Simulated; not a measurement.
# Surface bands of Cu(110), 11 layers

Which states of Cu(110), 11 layers live at the surface?

Main program and level: unnamed code; plane-wave DFT, PBEsol, built-in PAW, in the first sound run; inputs show where later runs differ.

The experiments to compare with:

“Anisotropic work function of elemental crystals” (2019, arxiv:1902.07811) quotes from earlier work for Cu (clean (110) face, a compiled value): work function (clean (110) face, a compiled value) 4.56 eV.

## 1. The structure

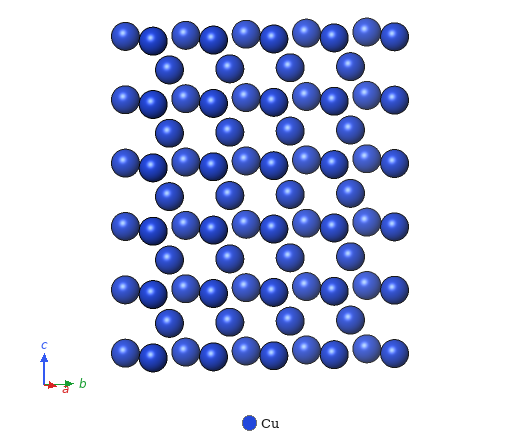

Start, viewed from the side, with the c axis up; copper blue. 1×4×1 cells are drawn. Some periodic images of atoms are drawn too.

The cell holds 11 atoms: 11 Cu. Cell: a = 3.610 Å, b = 2.553 Å, c = 30.763 Å, α = 90.0°, β = 90.0°, γ = 90.0°. Vacuum lies along c.

## 2. Relaxing the slab

The structure is relaxed first, because levels and dipoles at a surface follow the positions of the outer atoms.

Input file input.yaml:

```yaml
crystal:
  lattice:
    - [3.61, 0.0, 0.0]
    - [0.0, 2.5526554801, 0.0]
    - [0.0, 0.0, 30.7632774004]
  atoms:
    - { symbol: Cu, position: [0.0, 0.0, 0.2925566052] }
    - { symbol: Cu, position: [0.5, 0.5, 0.3340452841] }
    - { symbol: Cu, position: [0.0, 0.0, 0.3755339631] }
    - { symbol: Cu, position: [0.5, 0.5, 0.4170226421] }
    - { symbol: Cu, position: [0.0, 0.0, 0.458511321] }
    - { symbol: Cu, position: [0.5, 0.5, 0.5] }
    - { symbol: Cu, position: [0.0, 0.0, 0.541488679] }
    - { symbol: Cu, position: [0.5, 0.5, 0.5829773579] }
    - { symbol: Cu, position: [0.0, 0.0, 0.6244660369] }
    - { symbol: Cu, position: [0.5, 0.5, 0.6659547159] }
    - { symbol: Cu, position: [0.0, 0.0, 0.7074433948] }
kpoints:
  mp_grid: { grid: [12, 16, 1] }
hamiltonian:
  xc: pbesol
scf:
  occupations: { method: fermi_dirac, width: 0.1 }
  convergence: { dr2_threshold: 1.0e-08 }
efield:
  axis: 3
  dipole_correction: true
  ramp_position: 0.97
  ramp_width: 0.06
relax:
  f_tol: 0.01
  max_steps: 60
  constraints: [{ sites: [3, 4, 5, 6, 7] }]
output:
  write_potential: true
  write_density: true
  volumetric_format: npy
```

Launch:

```sh
dft run input.yaml --threads 4 --pin off --max-ram 12288MiB --backend cpu --events-out ev --progress --plain --runs-dir out
```

Numbers of over 12 decimals in the logs are rounded to 6 here.

Log:

```text
Engine: dft, aarch64-unknown-linux-gnu
Pseudopotentials: kind: paw
Pseudopotential: Cu, paw, valence charge 19, recommended cutoff 420 eV (normal), Cu.paw
Functional definition: PBEsol
  exchange = pbesol_x
  correlation = pbesol_c
Crystal: 11 atoms, lattice volume = 283.486 Å³
Basis set: ecut = 420 eV, 5563 PW (Γ), exchange–correlation on 50×36×432 points (8 copies of the dense FFT grid, shifted against one another)
Bands: 126, of which v1, the nominal top of the filled ones, is band 105 counted from 1 (104 counted from 0)
Symmetry: 4 space group operations
k-points: 63 of 192
Non-local potential: Cu, projectors of the file, l = 0: 3, l = 1: 2, l = 2: 3, l = 3: 1
PAW form: soft (Blöchl's): semilocal exchange-correlation on the pseudo side does not see the compensation charge
PAW frozen core: Cu, regenerated for the run's functional, and the local potential with it (the file was generated under x = pbe(κ = 0.804, μ = 0.219515), c = pbe(β = 0.066725))
PAW one-centre angular grid: Cu, 590 points (default); XC on 64 Gauss nodes
Initial density: superposition of atomic densities (neutral atoms: chi_scale 0, normalization atom), corrected by the library's trained network
Initial wavefunctions: pseudopotential atomic-orbital guess
Functional: x = pbesol(κ = 0.804, μ = 0.123457), c = pbesol(β = 0.046)
SCF iter   1: F=—  HF=-72474.234992 eV  |F-HF|=—  |Δ(HF+E_count)|=         —  Δρ=1.47e-2  dr2=5.73e-1  ethr=1.77e-3  p=0.000 e·Å  D=5.31e-13 V/Å  ΔV_dip=-0.00 eV  dr2_dipole=1.95e-8  V_vac-E_F(+/−)=4.27/4.27 eV  ⟨swp⟩=6.9  Hψ=32058  notcnv=0  defer=341
efield: sawtooth ramp at fractional position 0.9700 (set: `efield.ramp_position`, or a place that a band, a saddle search or an elastic batch's reference lends), width 0.0600; the density the first Hamiltonian is built on has a dipole p = 0.000 e·Å; the dipole correction subtracts the counter field D = 5.31e-13 V/Å, which shifts the + side's vacuum level by -0.00 eV against the − side's; the planar-averaged density in the ramp window peaks in size at 5.7e-6 e/Å³
preconditioner: auto → LDOS  [metal: Δε(μ)=0.007 eV  Ē_g=8.575 eV  σ=0.100 eV  W_gap=0.02  n_scr=76 (ndim 8)  ℏωp=24.3 eV  f_vac=0.511  D(μ)=3.66/eV (n_scr^D=14)  β→1.0]
SCF iter   2: F=—  HF=-72474.890063 eV  |F-HF|=—  |Δ(HF+E_count)|=   6.55e-1  Δρ=4.23e-2  dr2=2.73e0  ethr=2.74e-4  p=0.000 e·Å  D=1.02e-5 V/Å  ΔV_dip=-0.00 eV  dr2_dipole=8.40e-8  V_vac-E_F(+/−)=4.54/4.54 eV  ⟨swp⟩=3.0  Hψ=19430  notcnv=0  defer=640  recentre
SCF iter   3: F=—  HF=-72474.168174 eV  |F-HF|=—  |Δ(HF+E_count)|=   7.22e-1  Δρ=3.42e-3  dr2=2.80e-2  ethr=2.74e-4  p=0.000 e·Å  D=3.95e-6 V/Å  ΔV_dip=-0.00 eV  dr2_dipole=9.24e-9  V_vac-E_F(+/−)=4.38/4.38 eV  ⟨swp⟩=2.8  Hψ=16528  notcnv=0  defer=644
SCF iter   4: F=—  HF=-72474.162843 eV  |F-HF|=—  |Δ(HF+E_count)|=   5.33e-3  Δρ=1.16e-3  dr2=2.97e-3  ethr=1.34e-5  p=0.000 e·Å  D=9.24e-7 V/Å  ΔV_dip=-0.00 eV  dr2_dipole=5.71e-10  V_vac-E_F(+/−)=4.41/4.41 eV  ⟨swp⟩=2.7  Hψ=12921  notcnv=0  defer=637
SCF iter   5: F=—  HF=-72474.162477 eV  |F-HF|=—  |Δ(HF+E_count)|=   3.66e-4  Δρ=2.92e-4  dr2=1.55e-4  ethr=1.42e-6  p=0.000 e·Å  D=9.76e-7 V/Å  ΔV_dip=-0.00 eV  dr2_dipole=5.55e-10  V_vac-E_F(+/−)=4.41/4.41 eV  ⟨swp⟩=2.0  Hψ=10975  notcnv=0  defer=637
SCF iter   6: F=—  HF=-72474.162546 eV  |F-HF|=—  |Δ(HF+E_count)|=   6.87e-5  Δρ=1.14e-4  dr2=2.94e-5  ethr=7.40e-8  p=0.000 e·Å  D=6.11e-7 V/Å  ΔV_dip=-0.00 eV  dr2_dipole=1.20e-10  V_vac-E_F(+/−)=4.42/4.42 eV  ⟨swp⟩=2.8  Hψ=11967  notcnv=0  defer=637
SCF iter   7: F=—  HF=-72474.162587 eV  |F-HF|=—  |Δ(HF+E_count)|=   4.16e-5  Δρ=7.52e-5  dr2=1.12e-5  ethr=1.41e-8  p=0.000 e·Å  D=2.05e-7 V/Å  ΔV_dip=-0.00 eV  dr2_dipole=1.20e-13  V_vac-E_F(+/−)=4.42/4.42 eV  ⟨swp⟩=2.0  Hψ=11235  notcnv=0  defer=637
SCF iter   8: F=—  HF=-72474.162662 eV  |F-HF|=—  |Δ(HF+E_count)|=   7.44e-5  Δρ=2.79e-5  dr2=1.39e-6  ethr=5.34e-9  p=0.000 e·Å  D=5.72e-8 V/Å  ΔV_dip=-0.00 eV  dr2_dipole=2.03e-14  V_vac-E_F(+/−)=4.42/4.42 eV  ⟨swp⟩=2.0  Hψ=11385  notcnv=0  defer=637
SCF iter   9: F=—  HF=-72474.162662 eV  |F-HF|=—  |Δ(HF+E_count)|=   7.47e-8  Δρ=1.42e-5  dr2=3.28e-7  ethr=6.64e-10  p=0.000 e·Å  D=1.17e-8 V/Å  ΔV_dip=-0.00 eV  dr2_dipole=9.53e-14  V_vac-E_F(+/−)=4.42/4.42 eV  ⟨swp⟩=2.2  Hψ=11162  notcnv=0  defer=637
SCF iter  10: F=—  HF=-72474.162662 eV  |F-HF|=—  |Δ(HF+E_count)|=   1.52e-7  Δρ=8.21e-6  dr2=1.70e-7  ethr=1.57e-10  p=0.000 e·Å  D=2.11e-8 V/Å  ΔV_dip=-0.00 eV  dr2_dipole=3.36e-15  V_vac-E_F(+/−)=4.42/4.42 eV  ⟨swp⟩=2.1  Hψ=11512  notcnv=0  defer=637
SCF iter  11: F=—  HF=-72474.162662 eV  |F-HF|=—  |Δ(HF+E_count)|=   1.52e-7  Δρ=2.92e-6  dr2=2.61e-8  ethr=8.15e-11  p=0.000 e·Å  D=5.06e-9 V/Å  ΔV_dip=-0.00 eV  dr2_dipole=1.22e-14  V_vac-E_F(+/−)=4.42/4.42 eV  ⟨swp⟩=2.0  Hψ=10060  notcnv=0  defer=637
SCF iter  12: F=-72474.162662 eV  HF=-72474.162662 eV  |F-HF|=8.03e-9  |Δ(HF+E_count)|=   4.81e-8  Δρ=1.85e-6  dr2=8.97e-9  ethr=4.78e-12  p=0.000 e·Å  D=6.56e-9 V/Å  ΔV_dip=-0.00 eV  dr2_dipole=2.47e-13  V_vac-E_F(+/−)=4.42/4.42 eV  ⟨swp⟩=9.2  Hψ=52195  notcnv=0
SCF 1 converged in 12 iterations: F = -72474.162662 eV  dr2 = 8.97e-9
  greatest PAW one-centre occupation: 1.000 electrons in one spin orbital (limit 2), on the Cu atom at site 10 (counted from 0), in its partial waves of l = 0
relax step   1: F+E_penalty+E_count = -72474.16266222 eV  Δ(F+E_penalty+E_count) = +0.000e0 eV  max|allowed force component| = 7.032e-1 eV/Å  Δτ_max = 0.0000 Å  (12 SCF iters, accepted)
Initial density: handed on by an earlier stage of this run
Initial wavefunctions: those handed on with the density
iter 1 solved again at ethr=5.83e-5 eV; its pass at ethr=3.10e-3 eV (dr2=1.22e-1 eV) is discarded
SCF iter   1: F=—  HF=-72474.281462 eV  |F-HF|=—  |Δ(HF+E_count)|=         —  Δρ=7.85e-3  dr2=1.12e-1  ethr=5.83e-5  p=0.000 e·Å  D=6.56e-9 V/Å  ΔV_dip=-0.00 eV  dr2_dipole=6.91e-12  V_vac-E_F(+/−)=4.41/4.41 eV  ⟨swp⟩=2.0  Hψ=29523  notcnv=0  defer=627
efield: sawtooth ramp at fractional position 0.9700 (set: `efield.ramp_position`, or a place that a band, a saddle search or an elastic batch's reference lends), width 0.0600; the density the first Hamiltonian is built on has a dipole p = 0.000 e·Å; the dipole correction subtracts the counter field D = 6.56e-9 V/Å, which shifts the + side's vacuum level by -0.00 eV against the − side's; the planar-averaged density in the ramp window peaks in size at 1.2e-5 e/Å³
preconditioner: auto → LDOS  [metal: Δε(μ)=0.014 eV  Ē_g=8.764 eV  σ=0.100 eV  W_gap=0.04  n_scr=76 (ndim 8)  ℏωp=24.3 eV  f_vac=0.516  D(μ)=3.43/eV (n_scr^D=14)  β→1.0]
[...]
SCF iter   1: F=—  HF=-72474.302394 eV  |F-HF|=—  |Δ(HF+E_count)|=         —  Δρ=1.42e-3  dr2=3.32e-3  ethr=1.47e-5  p=0.000 e·Å  D=2.05e-9 V/Å  ΔV_dip=-0.00 eV  dr2_dipole=1.37e-15  V_vac-E_F(+/−)=4.48/4.48 eV  ⟨swp⟩=3.5  Hψ=17288  notcnv=0  defer=638
efield: sawtooth ramp at fractional position 0.9700 (set: `efield.ramp_position`, or a place that a band, a saddle search or an elastic batch's reference lends), width 0.0600; the density the first Hamiltonian is built on has a dipole p = 0.000 e·Å; the dipole correction subtracts the counter field D = 2.05e-9 V/Å, which shifts the + side's vacuum level by -0.00 eV against the − side's; the planar-averaged density in the ramp window peaks in size at 1.4e-5 e/Å³
preconditioner: auto → LDOS  [metal: Δε(μ)=0.013 eV  Ē_g=8.884 eV  σ=0.100 eV  W_gap=0.03  n_scr=76 (ndim 8)  ℏωp=24.3 eV  f_vac=0.523  D(μ)=3.40/eV (n_scr^D=14)  β→1.0]
SCF iter   2: F=—  HF=-72474.301569 eV  |F-HF|=—  |Δ(HF+E_count)|=   8.25e-4  Δρ=1.03e-3  dr2=1.95e-3  ethr=1.59e-6  p=0.000 e·Å  D=2.33e-8 V/Å  ΔV_dip=-0.00 eV  dr2_dipole=3.47e-13  V_vac-E_F(+/−)=4.48/4.48 eV  ⟨swp⟩=2.1  Hψ=15297  notcnv=0  defer=638
SCF iter   3: F=—  HF=-72474.301785 eV  |F-HF|=—  |Δ(HF+E_count)|=   2.16e-4  Δρ=1.34e-3  dr2=3.03e-3  ethr=9.34e-7  p=-0.000 e·Å  D=-3.60e-9 V/Å  ΔV_dip=0.00 eV  dr2_dipole=8.18e-13  V_vac-E_F(+/−)=4.47/4.47 eV  ⟨swp⟩=2.7  Hψ=14079  notcnv=0  defer=638
SCF iter   4: F=—  HF=-72474.301198 eV  |F-HF|=—  |Δ(HF+E_count)|=   5.87e-4  Δρ=2.82e-4  dr2=1.44e-4  ethr=9.34e-7  p=-0.000 e·Å  D=-9.16e-9 V/Å  ΔV_dip=0.00 eV  dr2_dipole=1.24e-13  V_vac-E_F(+/−)=4.47/4.47 eV  ⟨swp⟩=2.0  Hψ=11427  notcnv=0  defer=638
SCF iter   5: F=—  HF=-72474.301179 eV  |F-HF|=—  |Δ(HF+E_count)|=   1.90e-5  Δρ=9.80e-5  dr2=1.56e-5  ethr=6.88e-8  p=-0.000 e·Å  D=-5.24e-9 V/Å  ΔV_dip=0.00 eV  dr2_dipole=2.04e-13  V_vac-E_F(+/−)=4.48/4.48 eV  ⟨swp⟩=2.1  Hψ=11397  notcnv=0  defer=638
SCF iter   6: F=—  HF=-72474.301216 eV  |F-HF|=—  |Δ(HF+E_count)|=   3.65e-5  Δρ=1.54e-5  dr2=4.05e-7  ethr=7.44e-9  p=-0.000 e·Å  D=-2.80e-9 V/Å  ΔV_dip=0.00 eV  dr2_dipole=5.88e-14  V_vac-E_F(+/−)=4.48/4.48 eV  ⟨swp⟩=2.0  Hψ=12853  notcnv=0  defer=638
SCF iter   7: F=—  HF=-72474.301218 eV  |F-HF|=—  |Δ(HF+E_count)|=   2.46e-6  Δρ=1.15e-5  dr2=3.20e-7  ethr=1.94e-10  p=-0.000 e·Å  D=-6.63e-9 V/Å  ΔV_dip=0.00 eV  dr2_dipole=1.98e-13  V_vac-E_F(+/−)=4.48/4.48 eV  ⟨swp⟩=3.0  Hψ=16460  notcnv=0  defer=638
SCF iter   8: F=—  HF=-72474.301219 eV  |F-HF|=—  |Δ(HF+E_count)|=   2.53e-7  Δρ=7.79e-6  dr2=1.21e-7  ethr=1.53e-10  p=-0.000 e·Å  D=-1.25e-9 V/Å  ΔV_dip=0.00 eV  dr2_dipole=1.33e-13  V_vac-E_F(+/−)=4.48/4.48 eV  ⟨swp⟩=2.0  Hψ=10585  notcnv=0  defer=638
SCF iter   9: F=—  HF=-72474.301219 eV  |F-HF|=—  |Δ(HF+E_count)|=   4.38e-8  Δρ=1.63e-6  dr2=1.03e-8  ethr=5.78e-11  p=-0.000 e·Å  D=-7.64e-10 V/Å  ΔV_dip=0.00 eV  dr2_dipole=2.36e-15  V_vac-E_F(+/−)=4.48/4.48 eV  ⟨swp⟩=2.0  Hψ=10758  notcnv=0  defer=638
SCF iter  10: F=-72474.301219 eV  HF=-72474.301219 eV  |F-HF|=1.54e-8  |Δ(HF+E_count)|=   5.02e-9  Δρ=6.83e-7  dr2=7.93e-10  ethr=4.78e-12  p=-0.000 e·Å  D=-2.75e-9 V/Å  ΔV_dip=0.00 eV  dr2_dipole=6.87e-16  V_vac-E_F(+/−)=4.48/4.48 eV  ⟨swp⟩=9.0  Hψ=50374  notcnv=0
SCF 5 converged in 10 iterations: F = -72474.301219 eV  dr2 = 7.93e-10
relax step   5: F+E_penalty+E_count = -72474.30121868 eV  Δ(F+E_penalty+E_count) = -1.158e-3 eV  max|allowed force component| = 8.131e-3 eV/Å  Δτ_max = 0.0110 Å  (10 SCF iters, accepted)
NSCF: frozen V_eff on 63 k-points
the search or the solves at the SCF's close may have found levels that the self-consistency loop had missed (the run counts none). By its estimate they hold under 1e-12 electrons; where the run keeps them, the occupations were computed again with them
the band table was solved once a step of the walk had ended and its energy, with any forces and stress, was formed, with the checks that follow a solve (40094 applications of the Hamiltonian). They found nothing against the state; the energy, forces and stress were not computed again (output.eigenvalues in the input reference)
WARN: The output density's exchange-correlation potential varies sharply where the density is thin. Do not read a vacuum level from v_tot or v_xc, or from such a field of the output density. On a cell that repeats whose density bears no net charge and no dipole along the vacuum's axis use v_es (v_loc + v_h of the components); under efield.dipole_correction with no amplitude use v_es + v_field, which holds any externa [...]
SCF converged after 10 iterations
Free energy (F): -72474.301219 eV
Harris-Foulkes:  -72474.301219 eV  (|F-HF|=1.54e-8)
Internal energy: -72474.189527 eV  (E = F + TS)
E sigma→0 (E₀):  -72474.245373 eV
Entropy (-TS):   -0.111692 eV (-10.154 meV/atom)
Fermi energy:    5.200386 eV
Dipole field:    D = -0.000000 V/Å  (p = -0.000000 e·Å, saw-weighted, corrected)
Work function:   Φ+ = 4.4770 eV   Φ− = 4.4770 eV
Levels:          The Fermi level and band energies are counted from a zero that moves with the ramp; work functions are not
--- Per-component energies (eV) ---
  E_band       = -6342.229160
  E_kinetic    = 3301.951938
  E_local      = -717693.581639  (includes V_loc(G=0)·N_el)
  E_nonlocal   = 4314.876092
  E_hartree    = 354978.133345
  E_xc         = -976.311330
  E_vxc        = -1265.271873  (∫ρ·V_xc dr)
  E_paw        = -17896.573425  (= ΣΔE_a)
  E_vpaw       = -4956.475271  (= ΣTr[D̂ρ^β])
  E_aug_tail   = 0.002773  (compensation charges beyond the density's cutoff)
  E_efield     = 0.000000  (sawtooth field / dipole correction)
  E_vefield    = 0.000000  (∫n·V_field dr)
  E_ewald      = 301495.044494
  E_core_change = 2.268224  (= ΣΔE_core)
  E_smearing   = -0.111692  (= −TS)
  E_closure    = -0.000000  (closes the sum)
  Σ components = -72474.301219   (vs F -72474.301219, Δ=0.00e0)
--- Forces (eV/Å), atoms counted from 1 ---
  atom   1  Cu     0.00000000     0.00000000    -0.00813080
  atom   2  Cu     0.00000000     0.00000000    -0.00266232
  atom   3  Cu     0.00000000     0.00000000     0.00216052
  atom   4  Cu     0.00000000     0.00000000     0.22931542
  atom   5  Cu     0.00000000     0.00000000     0.13293144
  atom   6  Cu     0.00000000     0.00000000     0.00000002
  atom   7  Cu     0.00000000     0.00000000    -0.13293120
  atom   8  Cu     0.00000000     0.00000000    -0.22931494
  atom   9  Cu     0.00000000     0.00000000    -0.00216076
  atom  10  Cu     0.00000000     0.00000000     0.00266212
  atom  11  Cu     0.00000000     0.00000000     0.00813040
  max |Σ_I F_I| component: 9.04e-8 eV/Å
--- Band table (eV; the first three rows and the last of 63) ---
  k-point 0: bands = [... 101 lower, 3.7904, 3.8372, 3.8404, 4.4287, 5.4496, 6.9047, 7.0374, 7.8450, ... 17 higher]
  k-point 1: bands = [... 101 lower, 3.7850, 3.8147, 3.8266, 4.4697, 5.5191, 7.1183, 7.1384, 8.0264, ... 17 higher]
  k-point 2: bands = [... 101 lower, 3.7870, 3.7955, 3.8671, 4.5920, 5.7259, 7.3547, 7.7517, 8.5328, ... 17 higher]
  k-point 62: bands = [... 101 lower, 5.5564, 5.6984, 6.8488, 7.0254, 8.2446, 8.4912, 8.9756, 8.9963, ... 17 higher]
--- Relaxed structure (5 steps of the walk, 4 accepted, 0 SCFs on fresh bases) ---
  F+E_penalty+E_count = -72474.30121868 eV   max|allowed force component| = 8.131e-3 eV/Å
  atoms:
    - { symbol: Cu, position: [0.0, 0.0, 0.299228] }
    - { symbol: Cu, position: [0.5, 0.5, 0.335143] }
    - { symbol: Cu, position: [0.0, 0.0, 0.377651] }
    - { symbol: Cu, position: [0.5, 0.5, 0.417023] }
    - { symbol: Cu, position: [0.0, 0.0, 0.458511] }
    - { symbol: Cu, position: [0.5, 0.5, 0.5] }
    - { symbol: Cu, position: [0.0, 0.0, 0.541489] }
    - { symbol: Cu, position: [0.5, 0.5, 0.5829773579] }
    - { symbol: Cu, position: [0.0, 0.0, 0.622349] }
    - { symbol: Cu, position: [0.5, 0.5, 0.664857] }
    - { symbol: Cu, position: [0.0, 0.0, 0.700773] }
```

Elapsed: 6.2 min, on 4 threads of Arm Neoverse V2, shared host; peak memory 1.9 GiB.

Step by step:

```
step  energy less that of the first step (eV)  largest force component (eV/Å)
   1                                   0.0000                          0.7032
   2                                  -0.0894                          0.4384
   3                                  -0.1374                          0.0722
   4                                  -0.1362                          0.1246
   5                                  -0.1386                          0.0081
```

Relaxation step 4 was tried and not accepted.

The run keeps the 4 symmetry operations that it works with, so distortions that break them were not tested.

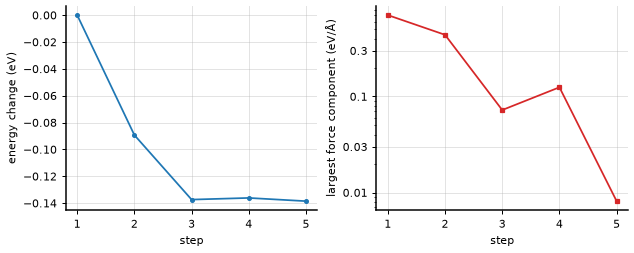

Energy and largest force along the relaxation.

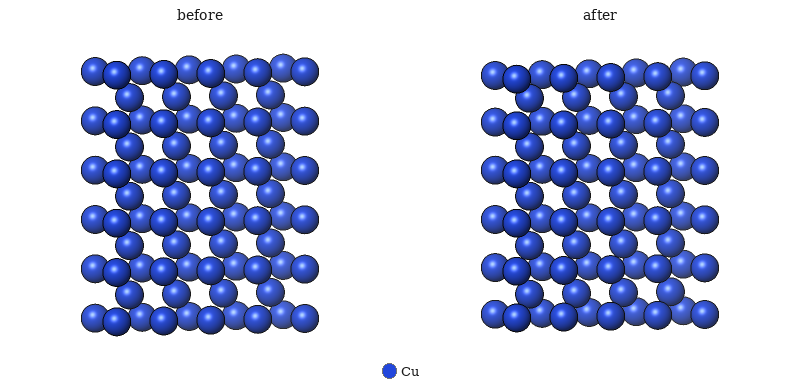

The structure before and after the relaxation, drawn at the same scale.

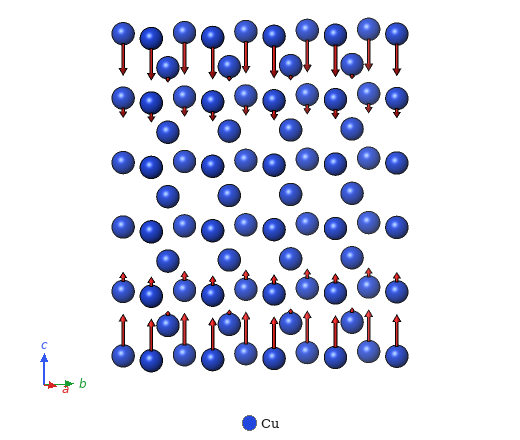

Displacements in the relaxation, exaggerated; the longest in the cell stands for 0.21 Å. 1×4×1 cells are drawn. Some periodic images of atoms are drawn too.

The atoms that moved most (Å):

```
atom     dx     dy      dz  length
 Cu1  0.000  0.000   0.205   0.205
Cu11  0.000  0.000  -0.205   0.205
 Cu3  0.000  0.000   0.065   0.065
 Cu9  0.000  0.000  -0.065   0.065
 Cu2  0.000  0.000   0.034   0.034
Cu10  0.000  0.000  -0.034   0.034
```

This step gave:

```yaml
energy_at_zero_smearing: -72474.2454 eV
work_function_upper_face: 4.477 eV
```

The relaxation took 5 steps and lowered the energy by 0.14 eV; the largest force on the free atoms ends at 0.0081 eV/Å.

The work function of the upper face is 4.48 eV.

[end of part 1 of 3]

[Logs are printed without paths, hosts, clocks, repeated set-up lines and the standing remarks that a program may print on its own settings, such as how far it seeks lower states.]

[Hosts, paths, dates, database ids (printed as entryN), source tags and the programs' standing remarks are cut or masked in the printed files.]

[Maps of the electrostatic potential energy from the program leave out the sawtooth potential of an applied field or a dipole correction, so their vacuum need not be flat; planar profiles and work functions include it.]
